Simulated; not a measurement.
**BO (quartet): correlated methods under varied settings**

Aim: run BO (quartet) at one geometry under a spread of methods and options, and see what each costs and gives.

Method: the settings change from run to run; program: unnamed code, Gaussian basis.

16 further runs of the same task are left out: 2 for a known fault of the program, 4 that didn't finish, 10 set aside as unsound or not needed.

## 1. What is computed

The geometry is a PBE0/def2-TZVP stationary point (not a proven minimum).

2 atoms, charge 0, spin multiplicity 4.

Atoms are counted from 1 here; the program's logs count them from 0.

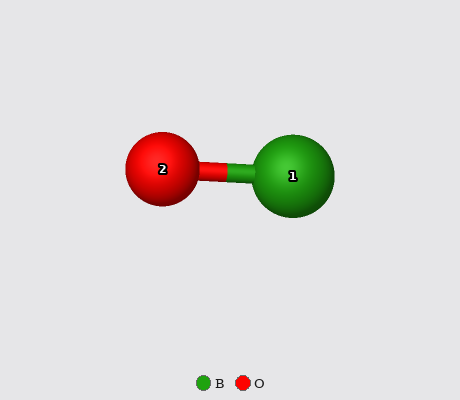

The geometry (boron green, oxygen red); atoms are numbered from 1 in the order of the file.

## 2. MP2 on UHF/def2-mTZVP

in.yaml

```yaml
crystal:
  periodic: [false, false, false]
  atoms:
    - {symbol: B, position_ang: [0.000000, 0.000000, 0.000000]}
    - {symbol: O, position_ang: [0.000000, 0.000000, 1.403204]}
basis:
  gaussian: {orbitals: def2-mTZVP, point_charges: [{charge: -0.50, position_ang: [2.521, -0.760, -0.788]}]}
magnetization: {spin_polarized: true, initial_magnetization: 3}
correlation: {method: mp2, electrons: outside_noble_gas}
accuracy: high
```

The run is started by

```bash
> dft run in.yaml --threads 1 --pin off --events-out ev --progress --plain --max-ram 2393MiB
```

Standard output:

```text
Functional definition: HF
  name "HF"
  cite "Fock, Z. Phys. 61, 126 (1930) doi:10.1007/BF01340294"
  parent pbe
  exchange = exact_x
  correlation = 0
737 factors; integrals over basis functions are off by at most 3.7e-9 eV
mean field evaluation 1: about -2703.0227 eV, gradient 1.1e1 eV
mean field evaluation 2: about -2703.0273 eV, gradient 1.1e1 eV
mean field evaluation 4: about -2704.8162 eV, gradient 2.3e0 eV
mean field evaluation 8: about -2704.9544 eV, gradient 2.3e-1 eV
mean field evaluation 16: about -2705.2451 eV, gradient 1.6e0 eV
mean field evaluation 32: about -2705.2784 eV, gradient 4.4e-1 eV
mean field evaluation 64: about -2705.2814 eV, gradient 8.4e-1 eV
mean field evaluation 96: about -2705.3180 eV, gradient 1.3e-1 eV
mean field evaluation 128: about -2705.3189 eV, gradient 1.4e-1 eV
mean field -2705.31993734 eV, -99.4186739655 hartree, gradient 2.4e-8 eV, S^2 3.755801; 12 other end points of the search recorded, 0 dependent functions left out
2 core orbitals not correlated: weight in the atoms' cores, before any rotation towards them, 1.000 or more for the frozen orbitals, at most 0.000 for the correlated occupied ones
reference -2705.31993734 eV, -99.4186739655 hartree; 6, 3 occupied and 35, 38 virtual orbitals, 737 factors
second order -4.96483902 eV of doubles, -0.00000000 eV of singles
Total energy: -2710.28477636 eV, -99.6011284341 hartree
```

Wall time 1.1 s (1 thread of Arm Neoverse V1, shared host).

From the report: ⟨S²⟩ of the determinant 3.756 (pure quartet: 3.75).

## 3. MRCISD+Q(7,6)/6-31G*

in.yaml

```yaml
crystal:
  periodic: [false, false, false]
  atoms:
    - {symbol: B, position_ang: [0.000000, 0.000000, 0.000000]}
    - {symbol: O, position_ang: [0.000000, 0.000000, 1.403204]}
basis:
  gaussian: {orbitals: "6-31G*"}
magnetization: {spin_polarized: false, initial_magnetization: 3}
correlation: {method: fic_mrcisd_q, electrons: valence, active_space: {window: {electrons: 7, orbitals: 6}, states: [{multiplicity: 4, weights: [0.5, 1, 1, 1]}, {multiplicity: 6, weights: [1]}]}}
accuracy: high
```

Launched as before.

Standard output:

```text
Functional definition: HF
  name "HF"
  cite "Fock, Z. Phys. 61, 126 (1930) doi:10.1007/BF01340294"
  parent pbe
  exchange = exact_x
  correlation = 0
512 factors; integrals over basis functions are off by at most 3.5e-9 eV
mean field evaluation 1: about -2702.1062 eV, gradient 1.1e1 eV
mean field evaluation 2: about -2702.1088 eV, gradient 1.1e1 eV
mean field evaluation 4: about -2703.4243 eV, gradient 1.1e0 eV
mean field evaluation 8: about -2703.4413 eV, gradient 1.2e-4 eV
mean field evaluation 16: about -2703.5181 eV, gradient 6.0e-1 eV
mean field evaluation 32: about -2703.4338 eV, gradient 1.9e-1 eV
mean field evaluation 64: about -2703.4413 eV, gradient 9.7e-9 eV
mean field evaluation 96: about -2703.8251 eV, gradient 9.4e-1 eV
mean field -2703.90108306 eV, -99.3665320326 hartree, gradient 6.4e-9 eV, S^2 3.750000; 9 other end points of the search recorded, 0 dependent functions left out
reference -2703.90108306 eV, -99.3665320326 hartree; 8, 5 occupied and 22, 25 virtual orbitals, 512 factors
state -2704.27633556 eV, -99.3803223077 hartree
state -2703.59428633 eV, -99.3552574607 hartree
state -2703.59428633 eV, -99.3552574607 hartree
state -2703.12810760 eV, -99.3381257083 hartree
contracted CI cycle   1: correlation 0.00000000 eV, 0.0000000000 hartree, residual 2.23e1 eV
contracted CI cycle   2: correlation -4.73964969 eV, -0.1741789135 hartree, residual 3.56e0 eV
contracted CI cycle   3: correlation -4.89264676 eV, -0.1798014520 hartree, residual 7.63e-1 eV
contracted CI cycle   4: correlation -4.90074314 eV, -0.1800989884 hartree, residual 1.89e-1 eV
contracted CI cycle   5: correlation -4.90122079 eV, -0.1801165418 hartree, residual 4.70e-2 eV
contracted CI cycle   6: correlation -4.90124855 eV, -0.1801175621 hartree, residual 1.31e-2 eV
contracted CI cycle   7: correlation -4.90125091 eV, -0.1801176488 hartree, residual 4.04e-3 eV
contracted CI cycle   8: correlation -4.90125115 eV, -0.1801176574 hartree, residual 1.41e-3 eV
contracted CI cycle   9: correlation -4.90125117 eV, -0.1801176584 hartree, residual 4.15e-4 eV
contracted CI cycle  10: correlation -4.90125118 eV, -0.1801176585 hartree, residual 1.15e-4 eV
contracted CI cycle  11: correlation -4.90125118 eV, -0.1801176585 hartree, residual 2.91e-5 eV
contracted CI cycle  12: correlation -4.90125118 eV, -0.1801176585 hartree, residual 7.50e-6 eV
contracted CI cycle  13: correlation -4.90125118 eV, -0.1801176585 hartree, residual 1.95e-6 eV
state -2704.27633556 eV, -99.3803223077 hartree; corrected -2709.46876696 eV, -99.5711406420 hartree
contracted CI cycle   1: correlation 0.00000000 eV, 0.0000000000 hartree, residual 2.24e1 eV
contracted CI cycle   2: correlation -4.75705313 eV, -0.1748184780 hartree, residual 3.61e0 eV
contracted CI cycle   3: correlation -4.90991912 eV, -0.1804361996 hartree, residual 7.38e-1 eV
contracted CI cycle   4: correlation -4.91729184 eV, -0.1807071421 hartree, residual 1.78e-1 eV
contracted CI cycle   5: correlation -4.91770207 eV, -0.1807222177 hartree, residual 4.28e-2 eV
contracted CI cycle   6: correlation -4.91772392 eV, -0.1807230206 hartree, residual 1.17e-2 eV
contracted CI cycle   7: correlation -4.91772564 eV, -0.1807230840 hartree, residual 3.05e-3 eV
contracted CI cycle   8: correlation -4.91772576 eV, -0.1807230884 hartree, residual 8.30e-4 eV
contracted CI cycle   9: correlation -4.91772577 eV, -0.1807230887 hartree, residual 2.20e-4 eV
contracted CI cycle  10: correlation -4.91772577 eV, -0.1807230887 hartree, residual 5.63e-5 eV
contracted CI cycle  11: correlation -4.91772577 eV, -0.1807230887 hartree, residual 1.35e-5 eV
contracted CI cycle  12: correlation -4.91772577 eV, -0.1807230887 hartree, residual 3.55e-6 eV
contracted CI cycle  13: correlation -4.91772577 eV, -0.1807230887 hartree, residual 8.69e-7 eV
contracted CI cycle   1: correlation 0.00000000 eV, 0.0000000000 hartree, residual 2.24e1 eV
contracted CI cycle   2: correlation -4.75705313 eV, -0.1748184780 hartree, residual 3.61e0 eV
contracted CI cycle   3: correlation -4.90991912 eV, -0.1804361996 hartree, residual 7.38e-1 eV
contracted CI cycle   4: correlation -4.91729184 eV, -0.1807071421 hartree, residual 1.78e-1 eV
contracted CI cycle   5: correlation -4.91770207 eV, -0.1807222177 hartree, residual 4.28e-2 eV
contracted CI cycle   6: correlation -4.91772392 eV, -0.1807230206 hartree, residual 1.17e-2 eV
contracted CI cycle   7: correlation -4.91772564 eV, -0.1807230840 hartree, residual 3.05e-3 eV
contracted CI cycle   8: correlation -4.91772576 eV, -0.1807230884 hartree, residual 8.30e-4 eV
contracted CI cycle   9: correlation -4.91772577 eV, -0.1807230887 hartree, residual 2.20e-4 eV
contracted CI cycle  10: correlation -4.91772577 eV, -0.1807230887 hartree, residual 5.63e-5 eV
contracted CI cycle  11: correlation -4.91772577 eV, -0.1807230887 hartree, residual 1.35e-5 eV
contracted CI cycle  12: correlation -4.91772577 eV, -0.1807230887 hartree, residual 3.55e-6 eV
contracted CI cycle  13: correlation -4.91772577 eV, -0.1807230887 hartree, residual 8.69e-7 eV
state -2703.59428633 eV, -99.3552574607 hartree; corrected -2708.79958124 eV, -99.5465485203 hartree
state -2703.59428633 eV, -99.3552574607 hartree; corrected -2708.79958124 eV, -99.5465485203 hartree
contracted CI cycle   1: correlation 0.00000000 eV, 0.0000000000 hartree, residual 2.25e1 eV
contracted CI cycle   2: correlation -4.81406339 eV, -0.1769135664 hartree, residual 3.69e0 eV
contracted CI cycle   3: correlation -4.97734947 eV, -0.1829142191 hartree, residual 7.88e-1 eV
contracted CI cycle   4: correlation -4.98608486 eV, -0.1832352390 hartree, residual 1.90e-1 eV
contracted CI cycle   5: correlation -4.98657164 eV, -0.1832531276 hartree, residual 4.36e-2 eV
contracted CI cycle   6: correlation -4.98659562 eV, -0.1832540091 hartree, residual 1.19e-2 eV
contracted CI cycle   7: correlation -4.98659772 eV, -0.1832540862 hartree, residual 3.77e-3 eV
contracted CI cycle   8: correlation -4.98659794 eV, -0.1832540944 hartree, residual 1.22e-3 eV
contracted CI cycle   9: correlation -4.98659796 eV, -0.1832540952 hartree, residual 3.73e-4 eV
contracted CI cycle  10: correlation -4.98659797 eV, -0.1832540952 hartree, residual 1.12e-4 eV
contracted CI cycle  11: correlation -4.98659797 eV, -0.1832540952 hartree, residual 2.86e-5 eV
contracted CI cycle  12: correlation -4.98659797 eV, -0.1832540952 hartree, residual 7.20e-6 eV
contracted CI cycle  13: correlation -4.98659797 eV, -0.1832540952 hartree, residual 1.88e-6 eV
contracted CI cycle  14: correlation -4.98659797 eV, -0.1832540952 hartree, residual 5.27e-7 eV
state -2703.12810760 eV, -99.3381257083 hartree; corrected -2708.41805583 eV, -99.5325277199 hartree
state -2697.79683916 eV, -99.1422052068 hartree
contracted CI cycle   1: correlation 0.00000000 eV, 0.0000000000 hartree, residual 2.14e1 eV
contracted CI cycle   2: correlation -4.53661766 eV, -0.1667176238 hartree, residual 3.82e0 eV
contracted CI cycle   3: correlation -4.72039984 eV, -0.1734714947 hartree, residual 8.66e-1 eV
contracted CI cycle   4: correlation -4.73022804 eV, -0.1738326742 hartree, residual 2.14e-1 eV
contracted CI cycle   5: correlation -4.73083178 eV, -0.1738548612 hartree, residual 5.41e-2 eV
contracted CI cycle   6: correlation -4.73086882 eV, -0.1738562224 hartree, residual 1.39e-2 eV
contracted CI cycle   7: correlation -4.73087136 eV, -0.1738563158 hartree, residual 4.06e-3 eV
contracted CI cycle   8: correlation -4.73087159 eV, -0.1738563241 hartree, residual 1.18e-3 eV
contracted CI cycle   9: correlation -4.73087160 eV, -0.1738563247 hartree, residual 3.28e-4 eV
contracted CI cycle  10: correlation -4.73087160 eV, -0.1738563248 hartree, residual 8.65e-5 eV
contracted CI cycle  11: correlation -4.73087160 eV, -0.1738563248 hartree, residual 1.96e-5 eV
contracted CI cycle  12: correlation -4.73087160 eV, -0.1738563248 hartree, residual 4.60e-6 eV
contracted CI cycle  13: correlation -4.73087160 eV, -0.1738563248 hartree, residual 1.16e-6 eV
state -2697.79683916 eV, -99.1422052068 hartree; corrected -2702.82616676 eV, -99.3270295871 hartree
Total energy: -2707.46172634 eV, -99.4973832597 hartree
```

Run time: 2.2 s. Hardware: 1 thread of Arm Neoverse V1, shared host.

From the report: 22 determinants; active occupations (of the averaged states) 1.99, 1.38, 1.38, 1.00, 0.62, 0.62.

## 4. BCCD on UHF/6-31G

in.yaml

```yaml
crystal:
  periodic: [false, false, false]
  atoms:
    - {symbol: B, position_ang: [0.000000, 0.000000, 0.000000]}
    - {symbol: O, position_ang: [0.000000, 0.000000, 1.403204]}
basis:
  gaussian: {orbitals: 6-31G}
magnetization: {spin_polarized: true, initial_magnetization: 3}
correlation: {method: bccd, electrons: outside_noble_gas, diis_vectors: 12}
```

Same command.

Standard output:

```text
Functional definition: HF
  name "HF"
  cite "Fock, Z. Phys. 61, 126 (1930) doi:10.1007/BF01340294"
  parent pbe
  exchange = exact_x
  correlation = 0
201 factors; integrals over basis functions are off by at most 1.3e-4 eV
mean field evaluation 1: about -2701.1363 eV, gradient 9.0e0 eV
mean field evaluation 2: about -2701.1471 eV, gradient 8.9e0 eV
mean field evaluation 4: about -2702.5748 eV, gradient 2.2e0 eV
mean field evaluation 8: about -2702.7041 eV, gradient 1.2e-1 eV
mean field evaluation 16: about -2702.7773 eV, gradient 4.8e-1 eV
mean field evaluation 32: about -2702.9280 eV, gradient 6.4e-1 eV
mean field evaluation 64: about -2694.5950 eV, gradient 1.3e1 eV
mean field evaluation 96: about -2703.1378 eV, gradient 1.2e-6 eV
mean field evaluation 128: about -2703.1274 eV, gradient 1.2e0 eV
mean field evaluation 160: about -2703.1274 eV, gradient 1.2e0 eV
mean field evaluation 192: about -2702.7043 eV, gradient 2.5e-3 eV
mean field evaluation 224: about -2700.0907 eV, gradient 3.4e0 eV
mean field evaluation 256: about -2698.3750 eV, gradient 1.6e-3 eV
mean field evaluation 288: about -2702.7046 eV, gradient 9.8e-2 eV
mean field evaluation 320: about -2698.2488 eV, gradient 5.0e0 eV
mean field evaluation 352: about -2695.2439 eV, gradient 7.2e-2 eV
mean field evaluation 384: about -2703.1292 eV, gradient 9.7e-1 eV
mean field evaluation 416: about -2698.3750 eV, gradient 2.3e-3 eV
mean field -2703.13781140 eV, -99.3384823162 hartree, gradient 2.8e-6 eV, S^2 3.752795; 13 other end points of the search recorded, 0 dependent functions left out
determinant -2703.13781140 eV, -99.3384823162 hartree, with singles and doubles -2706.34748008 eV, -99.4564354648 hartree
determinant -2702.70427219 eV, -99.3225500441 hartree, with singles and doubles -2705.78875416 eV, -99.4359026659 hartree
determinant -2700.36010143 eV, -99.2364033577 hartree, with singles and doubles -2703.55285068 eV, -99.3537347285 hartree
2 core orbitals not correlated: weight in the atoms' cores, before any rotation towards them, 1.000 or more for the frozen orbitals, at most 0.000 for the correlated occupied ones
reference -2703.13781140 eV, -99.3384823162 hartree; 6, 3 occupied and 10, 13 virtual orbitals, 201 factors
second order -2.83528066 eV of doubles, -0.00000000 eV of singles
cycle   1  -3.19616003 eV  change    1.4e-2 eV  update   1.5e-2
cycle   2  -3.19351109 eV  change    2.6e-3 eV  update   8.3e-3
cycle   3  -3.20290097 eV  change   -9.4e-3 eV  update   7.4e-3
cycle   4  -3.21107361 eV  change   -8.2e-3 eV  update   6.4e-3
cycle   5  -3.23608534 eV  change   -2.5e-2 eV  update   4.7e-3
cycle   6  -3.24128321 eV  change   -5.2e-3 eV  update   1.9e-3
cycle   7  -3.24275928 eV  change   -1.5e-3 eV  update   5.6e-4
cycle   8  -3.24326811 eV  change   -5.1e-4 eV  update   2.7e-4
cycle   9  -3.24335655 eV  change   -8.8e-5 eV  update   9.6e-5
cycle  10  -3.24341905 eV  change   -6.3e-5 eV  update   4.2e-5
cycle  11  -3.24342897 eV  change   -9.9e-6 eV  update   1.5e-5
cycle  12  -3.24342673 eV  change    2.2e-6 eV  update   6.3e-6
WARN: the results are in doubt because among natural orbitals full CI differs from the method by -0.119 eV
Total energy: -2706.38123813 eV, -99.4576760502 hartree
In doubt: among natural orbitals full CI differs from the method by -0.119 eV
```

It took 0.84 s on 1 thread of Arm Neoverse V1, shared host.

From the report: ⟨S²⟩ of the determinant 3.753 (pure quartet: 3.75); correlation -3.2434 eV; largest double amplitude 0.24. Mind the lines of doubt at the end of the log.

## 5. MP2 on UHF/def2-mTZVP

in.yaml

```yaml
crystal:
  periodic: [false, false, false]
  atoms:
    - {symbol: B, position_ang: [0.000000, 0.000000, 0.000000]}
    - {symbol: O, position_ang: [0.000000, 0.000000, 1.403204]}
basis:
  gaussian: {orbitals: def2-mTZVP}
magnetization: {spin_polarized: true, initial_magnetization: 3}
correlation: {method: mp2, electrons: outside_noble_gas}
scf: {lower_state_search: off}
output: {forces: true}
```

The command is unchanged.

Standard output:

```text
Functional definition: HF
  name "HF"
  cite "Fock, Z. Phys. 61, 126 (1930) doi:10.1007/BF01340294"
  parent pbe
  exchange = exact_x
  correlation = 0
these checks for a lower state are left out or cut short: starts, cluster_reference, orbital_swaps, neighbouring_geometries, increment
387 factors; integrals over basis functions are off by at most 6.8e-4 eV
mean field evaluation 1: about -2702.6934 eV, gradient 1.1e1 eV
mean field evaluation 2: about -2702.6978 eV, gradient 1.1e1 eV
mean field evaluation 4: about -2704.4757 eV, gradient 2.3e0 eV
mean field evaluation 8: about -2704.6213 eV, gradient 2.3e-1 eV
mean field evaluation 16: about -2705.0586 eV, gradient 5.3e-1 eV
mean field -2705.05691673 eV, -99.4090081363 hartree, gradient 2.7e-6 eV, S^2 3.755827; 1 other end points of the search recorded, 0 dependent functions left out
2 core orbitals not correlated: weight in the atoms' cores, before any rotation towards them, 1.000 or more for the frozen orbitals, at most 0.000 for the correlated occupied ones
reference -2705.05691673 eV, -99.4090081363 hartree; 6, 3 occupied and 35, 38 virtual orbitals, 387 factors
second order -4.99514706 eV of doubles, -0.00000000 eV of singles
the calculation of the forces begins
Total energy: -2710.05206379 eV, -99.5925764049 hartree
Atom 0 at     0.000000     0.000000     0.000000 Å, force     0.000000    -0.000000    -0.245652 eV/Å
Atom 1 at     0.000000     0.000000     1.403204 Å, force    -0.000000     0.000000     0.245652 eV/Å
Dipole moment:     0.000000    -0.000000    -0.136183 e Å
Checks for a lower state left out: starts, cluster_reference, orbital_swaps, neighbouring_geometries, increment
```

It took 0.45 s on 1 thread of Arm Neoverse V1, shared host.

From the report: ⟨S²⟩ of the determinant 3.756 (pure quartet: 3.75).

## 6. MP2 on ROHF/6-31++G**

in.yaml

```yaml
crystal:
  periodic: [false, false, false]
  atoms:
    - {symbol: B, position_ang: [0.000000, 0.000000, 0.000000]}
    - {symbol: O, position_ang: [0.000000, 0.000000, 1.403204]}
basis:
  gaussian: {orbitals: "6-31++G**"}
magnetization: {spin_polarized: false, initial_magnetization: 3}
correlation: {method: mp2, electrons: outside_noble_gas}
```

The command is unchanged.

Standard output:

```text
Functional definition: HF
  name "HF"
  cite "Fock, Z. Phys. 61, 126 (1930) doi:10.1007/BF01340294"
  parent pbe
  exchange = exact_x
  correlation = 0
330 factors; integrals over basis functions are off by at most 1.1e-3 eV
mean field evaluation 1: about -2701.3740 eV, gradient 1.2e1 eV
mean field evaluation 2: about -2701.3789 eV, gradient 1.2e1 eV
mean field evaluation 4: about -2703.5452 eV, gradient 2.2e0 eV
mean field evaluation 8: about -2703.5930 eV, gradient 8.9e-2 eV
mean field evaluation 16: about -2703.6666 eV, gradient 5.8e-1 eV
mean field evaluation 32: about -2703.5931 eV, gradient 4.6e-4 eV
mean field evaluation 64: about -2703.5927 eV, gradient 1.3e-1 eV
mean field evaluation 96: about -2703.0683 eV, gradient 7.5e0 eV
mean field evaluation 128: about -2703.9916 eV, gradient 2.7e0 eV
mean field -2704.03380424 eV, -99.3714094459 hartree, gradient 3.3e-7 eV, S^2 3.750000; 10 other end points of the search recorded, 0 dependent functions left out
mean field evaluation 160: about -2704.1623 eV, gradient 4.2e-3 eV
mean field evaluation 192: about -2704.0491 eV, gradient 3.6e0 eV
2 core orbitals not correlated: weight in the atoms' cores, before any rotation towards them, 1.000 or more for the frozen orbitals, at most 0.000 for the correlated occupied ones
reference -2704.03380424 eV, -99.3714094459 hartree; 6, 3 occupied and 30, 33 virtual orbitals, 330 factors
second order -4.60953136 eV of doubles, -0.08664992 eV of singles
Total energy: -2708.72998552 eV, -99.5439909247 hartree
```

Wall time 0.69 s (1 thread of Arm Neoverse V1, shared host).

## 7. NEVPT2(7,7)/6-31G*

in.yaml

```yaml
crystal:
  periodic: [false, false, false]
  atoms:
    - {symbol: B, position_ang: [0.000000, 0.000000, 0.000000]}
    - {symbol: O, position_ang: [0.000000, 0.000000, 1.403204]}
basis:
  gaussian: {orbitals: "6-31G*"}
magnetization: {spin_polarized: false, initial_magnetization: 3}
correlation: {method: sc_nevpt2, electrons: all, active_space: {window: {electrons: 7, orbitals: 7}}}
```

Same command.

Standard output:

```text
Functional definition: HF
  name "HF"
  cite "Fock, Z. Phys. 61, 126 (1930) doi:10.1007/BF01340294"
  parent pbe
  exchange = exact_x
  correlation = 0
266 factors; integrals over basis functions are off by at most 1.1e-3 eV
mean field evaluation 1: about -2702.1062 eV, gradient 1.1e1 eV
mean field evaluation 2: about -2702.1087 eV, gradient 1.1e1 eV
mean field evaluation 4: about -2703.4243 eV, gradient 1.1e0 eV
mean field evaluation 8: about -2703.4413 eV, gradient 1.2e-4 eV
mean field evaluation 16: about -2703.8133 eV, gradient 1.0e0 eV
mean field evaluation 32: about -2703.4413 eV, gradient 8.3e-7 eV
mean field evaluation 64: about -2703.4368 eV, gradient 1.1e0 eV
mean field evaluation 96: about -2703.8115 eV, gradient 3.6e0 eV
mean field -2703.90103873 eV, -99.3665304032 hartree, gradient 6.1e-7 eV, S^2 3.750000; 9 other end points of the search recorded, 0 dependent functions left out
reference -2703.90103873 eV, -99.3665304032 hartree; 8, 5 occupied and 22, 25 virtual orbitals, 266 factors
state -2705.42944901 eV, -99.4226984453 hartree
state -2705.42944901 eV, -99.4226984453 hartree; corrected -2708.73434017 eV, -99.5441509551 hartree
Total energy: -2708.73434017 eV, -99.5441509551 hartree
```

It took 0.99 s on 1 thread of Arm Neoverse V1, shared host.

From the report: 113 determinants; active occupations 1.98, 1.97, 1.00, 1.00, 1.00, 0.03, 0.02.

(Continued in part 2 of 2.)
